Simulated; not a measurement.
# Geometry relaxation, with input and output: C2H8AlN (part 1 of 2)

The run: geometry relaxation of C2H8AlN. Method and program: RKS PBE0-D4/def2-SVP.

The input holds or restrains some coordinates. Forces given for the steps count only the free coordinates. Figures and captions count atoms from 1; the log counts them from 0 in places.

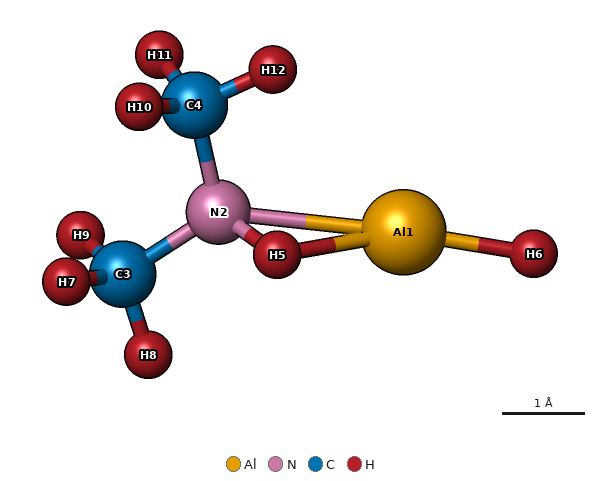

**Figure 1.** The structure as given in the input (ball-and-stick view, seen at a tilt; atoms are numbered from 1 in the order of the input). Sticks mark near contacts.

**Summary**

```csv
quantity,value
outcome,converged under the restraints of the input
total energy,−10277.1221 eV
mean-field energy,−10276.9350 eV
dispersion energy,−0.1871 eV
SCF solution under orbital rotations,stable
"largest force (length of the vector) at the end, held atoms and coordinates included",3.056 eV/Å
dipole moment,3.50 D
hardware,"4 threads of Arm Neoverse V1, 23 GiB of memory available, shared host"
wall time,25 s (CPU time 86 s)
peak memory,0.21 GiB
```

**Input file**
```yaml
crystal:
  periodic: [false, false, false]
  atoms:
    - {symbol: Al, position_ang: [-0.841600, 1.119400, -1.854800]}
    - {symbol: N, position_ang: [0.070300, -0.066100, -0.109900]}
    - {symbol: C, position_ang: [1.195600, -0.951600, 0.116200]}
    - {symbol: C, position_ang: [-0.771200, 0.106900, 1.053600]}
    - {symbol: H, position_ang: [0.342500, 0.964000, -0.533300]}
    - {symbol: H, position_ang: [-1.424000, 1.904900, -3.164200]}
    - {symbol: H, position_ang: [1.815800, -0.625300, 0.959200]}
    - {symbol: H, position_ang: [1.802800, -0.973100, -0.789200]}
    - {symbol: H, position_ang: [0.834600, -1.961100, 0.318700]}
    - {symbol: H, position_ang: [-0.213700, 0.449200, 1.933000]}
    - {symbol: H, position_ang: [-1.280800, -0.825900, 1.294600]}
    - {symbol: H, position_ang: [-1.530300, 0.858500, 0.776000]}
basis:
  gaussian: {orbitals: def2-SVP}
hamiltonian: {xc: pbe0, dispersion: d4}
relax: {f_tol: 0.04, max_steps: 150, escape_saddle: false, constraints: [{distance: [1, 4]}, {distance: [0, 1]}, {distance: [0, 4]}]}
```

Run as:
```bash
dft run in.yaml --threads 4 --pin off --events-out ev --progress --plain --max-ram 9574MiB
```

**What the program printed**
```
Functional definition: PBE0
  name "PBE0"
  cite "Adamo & Barone, J. Chem. Phys. 110, 6158 (1999) doi:10.1063/1.478522"
  cite "Perdew, Burke & Ernzerhof, Phys. Rev. Lett. 77, 3865 (1996) doi:10.1103/PhysRevLett.77.3865"
  parent pbe
  parameter a = 0.25
  parameter kappa = 0.804
  parameter beta = 0.06672455060314922
  exchange = (1 - a)*pbe_x(kappa = kappa, mu = beta*pi^2/3) + a*exact_x
  correlation = pbe_c(beta = beta)
1107 factors; integrals over basis functions are off by at most 3.0e-4 eV
mean field evaluation 1: about -10268.8170 eV, gradient 5.0e1 eV
mean field evaluation 2: about -10250.8047 eV, gradient 9.5e1 eV
mean field evaluation 4: about -10275.3278 eV, gradient 5.1e0 eV
mean field evaluation 8: about -10275.4104 eV, gradient 9.6e-2 eV
mean field evaluation 16: about -10275.4105 eV, gradient 6.0e-5 eV
mean field -10275.41048589 eV, -377.6143704329 hartree, gradient 6.0e-5 eV, S^2 0.000000; 0 other end points of the search recorded, 0 dependent functions left out
the calculation of the forces begins
reference -10275.41051895 eV, -377.6143716479 hartree; 20, 20 occupied and 80, 80 virtual orbitals, 1107 factors
relax step   1: F+E_penalty+E_count = -10275.59033791 eV  Δ(F+E_penalty+E_count) = +0.000e0 eV  max|allowed force component| = 9.226e-1 eV/Å  Δτ_max = 0.0000 Å  (27 SCF iters, accepted)
  distance N 1 - H 4 held at 1.146502 Å   reaction = +1.4584e0 eV/Å
  distance Al 0 - N 1 held at 2.298184 Å   reaction = -1.2324e0 eV/Å
  distance Al 0 - H 4 held at 1.781181 Å   reaction = -1.0288e0 eV/Å
these checks for a lower state are left out or cut short: starts, cluster_reference, orbital_swaps, neighbouring_geometries, increment
1107 factors; integrals over basis functions are off by at most 3.1e-4 eV
mean field -10275.79828416 eV, -377.6286217566 hartree, gradient 1.3e-5 eV, S^2 0.000000; 0 other end points of the search recorded, 0 dependent functions left out
[... from here on the field's lines of each further geometry are left out, up to the last ...]
relax step   2: F+E_penalty+E_count = -10275.98075447 eV  Δ(F+E_penalty+E_count) = -3.904e-1 eV  max|allowed force component| = 8.472e-1 eV/Å  Δτ_max = 0.1924 Å  (31 SCF iters, accepted)
relax step   3: F+E_penalty+E_count = -10276.25753804 eV  Δ(F+E_penalty+E_count) = -2.768e-1 eV  max|allowed force component| = 7.220e-1 eV/Å  Δτ_max = 0.1953 Å  (31 SCF iters, accepted)
relax step   4: F+E_penalty+E_count = -10276.49398175 eV  Δ(F+E_penalty+E_count) = -2.364e-1 eV  max|allowed force component| = 7.556e-1 eV/Å  Δτ_max = 0.1947 Å  (28 SCF iters, accepted)
relax step   5: F+E_penalty+E_count = -10276.67068479 eV  Δ(F+E_penalty+E_count) = -1.767e-1 eV  max|allowed force component| = 8.095e-1 eV/Å  Δτ_max = 0.2000 Å  (29 SCF iters, accepted)
relax step   6: F+E_penalty+E_count = -10276.82076922 eV  Δ(F+E_penalty+E_count) = -1.501e-1 eV  max|allowed force component| = 7.076e-1 eV/Å  Δτ_max = 0.2000 Å  (27 SCF iters, accepted)
relax step   7: F+E_penalty+E_count = -10276.93400584 eV  Δ(F+E_penalty+E_count) = -1.132e-1 eV  max|allowed force component| = 5.211e-1 eV/Å  Δτ_max = 0.2000 Å  (27 SCF iters, accepted)
relax step   8: F+E_penalty+E_count = -10277.01113886 eV  Δ(F+E_penalty+E_count) = -7.713e-2 eV  max|allowed force component| = 2.893e-1 eV/Å  Δτ_max = 0.2000 Å  (28 SCF iters, accepted)
relax step   9: F+E_penalty+E_count = -10277.05112601 eV  Δ(F+E_penalty+E_count) = -3.999e-2 eV  max|allowed force component| = 1.252e-1 eV/Å  Δτ_max = 0.2000 Å  (28 SCF iters, accepted)
relax step  10: F+E_penalty+E_count = -10277.06008909 eV  Δ(F+E_penalty+E_count) = -8.963e-3 eV  max|allowed force component| = 1.819e-1 eV/Å  Δτ_max = 0.2000 Å  (28 SCF iters, accepted)
relax step  11: F+E_penalty+E_count = -10277.07346564 eV  Δ(F+E_penalty+E_count) = -1.338e-2 eV  max|allowed force component| = 4.779e-2 eV/Å  Δτ_max = 0.2000 Å  (29 SCF iters, accepted)
relax step  12: F+E_penalty+E_count = -10277.08499677 eV  Δ(F+E_penalty+E_count) = -1.153e-2 eV  max|allowed force component| = 9.243e-2 eV/Å  Δτ_max = 0.1997 Å  (29 SCF iters, accepted)
relax step  13: F+E_penalty+E_count = -10277.09301884 eV  Δ(F+E_penalty+E_count) = -8.022e-3 eV  max|allowed force component| = 2.424e-1 eV/Å  Δτ_max = 0.1950 Å  (29 SCF iters, accepted)
relax step  14: F+E_penalty+E_count = -10277.10131269 eV  Δ(F+E_penalty+E_count) = -8.294e-3 eV  max|allowed force component| = 2.042e-1 eV/Å  Δτ_max = 0.1108 Å  (28 SCF iters, accepted)
relax step  15: F+E_penalty+E_count = -10277.10954079 eV  Δ(F+E_penalty+E_count) = -8.228e-3 eV  max|allowed force component| = 1.923e-1 eV/Å  Δτ_max = 0.1619 Å  (28 SCF iters, accepted)
relax step  16: F+E_penalty+E_count = -10277.11772020 eV  Δ(F+E_penalty+E_count) = -8.179e-3 eV  max|allowed force component| = 1.566e-1 eV/Å  Δτ_max = 0.1922 Å  (28 SCF iters, accepted)
relax step  17: F+E_penalty+E_count = -10277.11587743 eV  Δ(F+E_penalty+E_count) = +1.843e-3 eV  max|allowed force component| = 1.639e-1 eV/Å  Δτ_max = 0.0700 Å  (25 SCF iters, rejected (line search))
the calculation of the forces begins
reference -10276.93499588 eV, -377.6703951418 hartree; 20, 20 occupied and 80, 80 virtual orbitals, 1107 factors
relax step  18: F+E_penalty+E_count = -10277.12207060 eV  Δ(F+E_penalty+E_count) = -4.350e-3 eV  max|allowed force component| = 3.573e-2 eV/Å  Δτ_max = 0.0350 Å  (26 SCF iters, accepted)
  distance N 1 - H 4 held at 1.146502 Å   reaction = +2.1335e0 eV/Å
  distance Al 0 - N 1 held at 2.298184 Å   reaction = +7.2067e-1 eV/Å
  distance Al 0 - H 4 held at 1.781181 Å   reaction = -1.8165e0 eV/Å
```

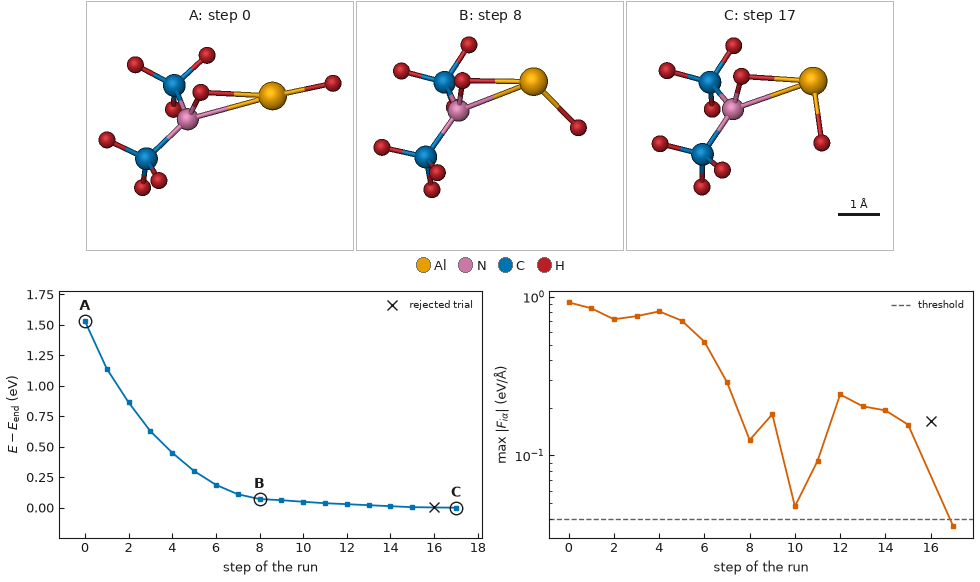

**Figure 2.** Frames of the restrained relaxation (ball-and-stick view, seen at a tilt) above the curves, on which the letters mark them (the first geometry is step 0 here and step 1 in the log).

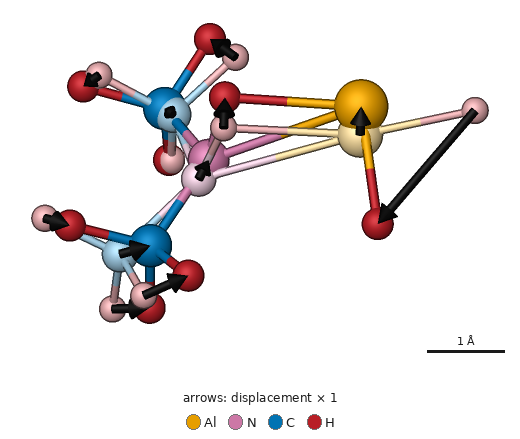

**Figure 3.** Start (faint) and end (solid) with the displacements as black arrows, at true length (ball-and-stick view, seen at a tilt). The two geometries are laid on each other by the best rigid fit. After 17 geometry steps the energy has fallen by 1.532 eV. Largest force component: 0.92 eV/Å at the start, 0.036 eV/Å at the end. The line search rejected the trial step at point 16 (counted from 0) and went back. The atom that moves furthest after the best rigid fit is H6 (1.95 Å). By element the largest moves are H 1.95 Å, C 0.43 Å, Al 0.38 Å, N 0.30 Å. Among the contacts that change: Al1–H6 1.634 → 1.660 Å, C3–H7 1.096 → 1.107 Å, C3–H8 1.090 → 1.098 Å. Among the angles that change: N2–Al1–H6 176.1° → 89.0°, H5–Al1–H6 150.8° → 102.7°, Al1–N2–C3 137.9° → 122.4°. (Atoms are counted from 1 in the order of the input.)

```
1107 factors; integrals over basis functions are off by at most 4.6e-4 eV
mean field -10276.93496548 eV, -377.6703940248 hartree, gradient 6.6e-5 eV, S^2 0.000000; 1 other end points of the search recorded, 0 dependent functions left out
the calculation of the forces begins
reference -10276.93499588 eV, -377.6703951418 hartree; 20, 20 occupied and 80, 80 virtual orbitals, 1107 factors
Total energy: -10277.12210100 eV, -377.6772711280 hartree
Atom 0 at    -0.725196     1.581743    -1.753290 Å, force    -0.762900    -0.089896    -0.979425 eV/Å
Atom 1 at    -0.130741     0.146344    -0.059802 Å, force     0.444935     2.449070    -0.938495 eV/Å
Atom 2 at     0.930662    -0.826999    -0.205280 Å, force     0.025234    -0.024142    -0.011150 eV/Å
Atom 3 at    -0.797571     0.168583     1.225165 Å, force    -0.010666    -0.000584    -0.016570 eV/Å
Atom 4 at     0.206673     1.219907    -0.279079 Å, force     0.316548    -2.362616     1.912030 eV/Å
Atom 5 at    -0.111116     0.496949    -2.849291 Å, force    -0.007592     0.014638     0.035734 eV/Å
Atom 6 at     1.704256    -0.742936     0.582049 Å, force    -0.022531    -0.004492    -0.019120 eV/Å
Atom 7 at     1.402481    -0.716090    -1.190965 Å, force    -0.010036    -0.013974     0.021844 eV/Å
Atom 8 at     0.496637    -1.839367    -0.151431 Å, force     0.013184     0.025862     0.007338 eV/Å
Atom 9 at    -0.093893     0.236799     2.076068 Å, force     0.000621     0.002292    -0.003424 eV/Å
Atom 10 at    -1.393747    -0.750240     1.344720 Å, force     0.010045     0.009553    -0.004588 eV/Å
Atom 11 at    -1.488444     1.025106     1.261036 Å, force     0.003157    -0.005711    -0.004175 eV/Å
Dipole moment:     0.209326    -0.439109     0.543751 e Å
```

**Trajectory as extended XYZ (Å, eV, eV/Å), 18 frames, from step=1 to step=18**
```
12
Properties=species:S:1:pos:R:3:forces:R:3 step=1 energy=-10275.59034
Al   -0.8416    1.1194   -1.8548   -0.8959   1.4272  -1.0872
N     0.0703   -0.0661   -0.1099    0.7145   0.2102   0.4246
C     1.1956   -0.9516    0.1162   -0.3258   0.5008  -0.1985
C    -0.7712    0.1069    1.0536    0.2782   0.1776  -0.5668
H     0.3425    0.9640   -0.5333    0.5320  -1.7267   1.8667
H    -1.4240    1.9049   -3.1642   -0.4594  -0.1998  -0.9226
H     1.8158   -0.6253    0.9592    0.2470  -0.0055   0.2424
H     1.8028   -0.9731   -0.7892    0.3338  -0.0907  -0.3164
H     0.8346   -1.9611    0.3187   -0.0549  -0.3389   0.0593
H    -0.2137    0.4492    1.9330    0.0697   0.1372   0.2868
H    -1.2808   -0.8259    1.2946   -0.2024  -0.2891   0.0862
H    -1.5303    0.8585    0.7760   -0.2368   0.1975   0.1256
12
Properties=species:S:1:pos:R:3:forces:R:3 step=2 energy=-10275.98075
Al   -0.7912    1.2829   -1.7669   -1.0487   1.8507  -1.5060
N     0.0593   -0.0750   -0.1193    0.9059   0.7806   0.1560
C     1.1930   -0.9566    0.1010   -0.2073   0.0812  -0.2066
C    -0.7765    0.1043    1.0483   -0.0115   0.0089  -0.2374
H     0.3793    0.9716   -0.4609    0.3398  -1.8128   1.6458
H    -1.4812    1.7855   -3.2745   -0.0358  -0.7570  -0.0100
H     1.8178   -0.6417    0.9546    0.0270   0.0195   0.0500
H     1.8161   -0.9775   -0.8041    0.0928  -0.0330  -0.0623
H     0.8382   -1.9765    0.3002    0.0234  -0.1388  -0.0110
H    -0.2174    0.4433    1.9364    0.0383   0.0179   0.0655
H    -1.2984   -0.8294    1.2922   -0.0965  -0.0779   0.0214
H    -1.5389    0.8687    0.7928   -0.0275   0.0607   0.0947
12
Properties=species:S:1:pos:R:3:forces:R:3 step=3 energy=-10276.25754
Al   -0.7458    1.4491   -1.6748   -1.2151   1.5715  -1.9028
N     0.0501   -0.0655   -0.1405    1.0047   1.0998   0.1227
C     1.1817   -0.9586    0.0813   -0.0885   0.0144  -0.2541
C    -0.7812    0.1014    1.0355   -0.1557   0.0545  -0.0849
H     0.4134    0.9898   -0.4029    0.2246  -1.9539   1.4772
H    -1.5036    1.6192   -3.3123    0.3174  -0.7189   0.7220
H     1.8043   -0.6488    0.9437   -0.0843   0.0172  -0.0520
H     1.8199   -0.9786   -0.8175   -0.0244  -0.0263   0.0376
H     0.8314   -1.9842    0.2790   -0.0084  -0.0001  -0.0726
H    -0.2171    0.4289    1.9295    0.0132  -0.0508  -0.0433
H    -1.3124   -0.8322    1.2761   -0.0271   0.0183  -0.0670
H    -1.5407    0.8792    0.8029    0.0435  -0.0257   0.1171
12
Properties=species:S:1:pos:R:3:forces:R:3 step=4 energy=-10276.49398
Al   -0.7029    1.5518   -1.6375   -1.1510   1.2167  -1.8156
N     0.0457   -0.0378   -0.1561    0.9359   1.2189   0.1105
C     1.1664   -0.9505    0.0549   -0.0722   0.0919  -0.1872
C    -0.7881    0.1047    1.0240   -0.1176   0.0865  -0.0655
H     0.4287    1.0219   -0.3682    0.2163  -2.0397   1.3962
H    -1.4730    1.4413   -3.2394    0.3432  -0.5276   0.7556
H     1.7851   -0.6528    0.9247   -0.0688   0.0038  -0.0580
H     1.8130   -0.9716   -0.8357   -0.0312  -0.0038  -0.0136
H     0.8101   -1.9756    0.2454   -0.0620   0.0253  -0.0973
H    -0.2187    0.4086    1.9233    0.0014  -0.0609  -0.0333
H    -1.3225   -0.8314    1.2465   -0.0243   0.0118  -0.0933
H    -1.5438    0.8912    0.8179    0.0301  -0.0230   0.1016
```
